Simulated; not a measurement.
# Sn_Sr in SrO: formation energy and charge states

Sn on a Sr site (Sn_Sr) in SrO (Fm3̄m), in a supercell of 54 atoms. The energies are r²SCAN results of an electronic-structure code. Formation energies are given with chemical potentials of the pure elements. For Sr that is the Sr-rich limit. Other conditions shift all charge states alike, by an amount that depends on the compounds of Sn too. The solid line is the lowest formation energy, dotted lines continue each charge state, and the slope is the charge.

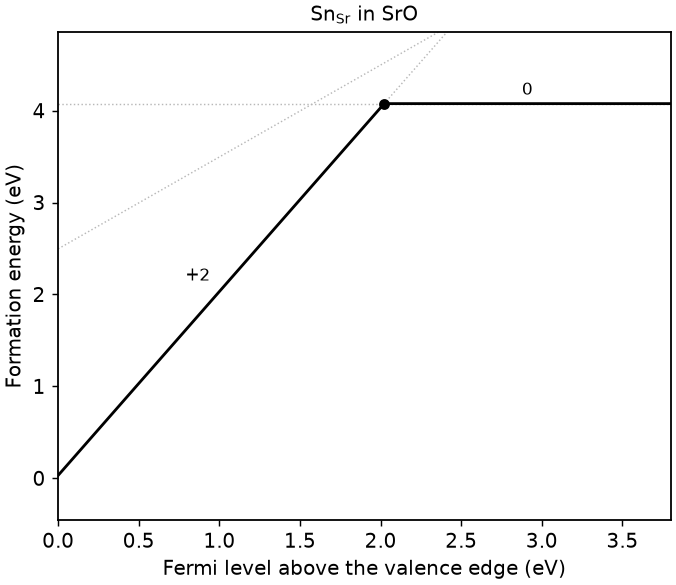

## Read from the plot

1. Which charge state is the lowest with the Fermi level 1.5 eV above the valence edge, and what does the defect cost there?
2. Where is the level ε(+2/0)?

## Answers

1. +2, at 3.03 eV.
2. 2.02 eV above the valence edge, which is 1.78 eV below the conduction edge.

Charge states from +2 to −1 were run. In charge state −1 carriers would sit in a band of the host, so it is left out. The corrections for finite cell size reach 0.47 eV. The gap is 3.80 eV in r²SCAN, as a rule still less than the measured one. The chemical potential of Sn is that of the pure element; where a compound with the host's elements holds it more firmly, the true limit is lower, which raises all these energies alike and leaves the levels alone.

Unless a measurement is named, the values are calculated.

Wall times in the study that this comes from, which may hold more runs than are used here, all on 4 threads of Arm Neoverse V1, shared host:

| run | level | formula | atoms | charge | k-mesh | cutoff | runs | wall time |
| --- | --- | --- | --- | --- | --- | --- | --- | --- |
| relaxation of atoms | r2SCAN, spin-polarised | Sr26SnO27 | 54 | -1 | 1×1×1 | 500 eV | 1 | 12 min |
| relaxation of atoms | r2SCAN | Sr26SnO27 | 54 | 0 | 1×1×1 | 500 eV | 1 | 3.3 min |
| relaxation of atoms | r2SCAN, spin-polarised | Sr26SnO27 | 54 | +1 | 1×1×1 | 500 eV | 1 | 7.1 min |
| relaxation of atoms | r2SCAN | Sr26SnO27 | 54 | +2 | 1×1×1 | 500 eV | 1 | 2.4 min |
| SCF | r2SCAN | SrO | 2 in the unit cell | 0 | 1×1×1 | 500 eV | 1 | 19 s |
| SCF and bands | r2SCAN | SrO | 2 | 0 | 9×9×9 | 500 eV | 2 | 1.4 to 1.5 s each |
| SCF and fields at the nuclei, from a saved state | r2SCAN, spin-polarised | Sr26SnO27 | 54 | -1 | 2×2×2 | 500 eV | 1 | 5.4 min |
| SCF, from a saved state | r2SCAN | Sr26SnO27 | 54 | 0 | 2×2×2 | 500 eV | 4 | 2 to 2.4 min each |
| SCF and fields at the nuclei, from a saved state | r2SCAN, spin-polarised | Sr26SnO27 | 54 | +1 | 2×2×2 | 500 eV | 1 | 5.6 min |
| SCF, from a saved state | r2SCAN | Sr26SnO27 | 54 | +2 | 2×2×2 | 500 eV | 1 | 2.2 min |
| SCF | r2SCAN | SrO | 54 | 0 | 2×2×2 | 500 eV | 1 | 35 s |
| place-levels (post-processing) | r2SCAN | Sr26SnO27 | 54 | 0 | – | – | 1 | 0.51 s |

Each time is that of one step. Some steps read the files of earlier runs, which need not all be listed here.
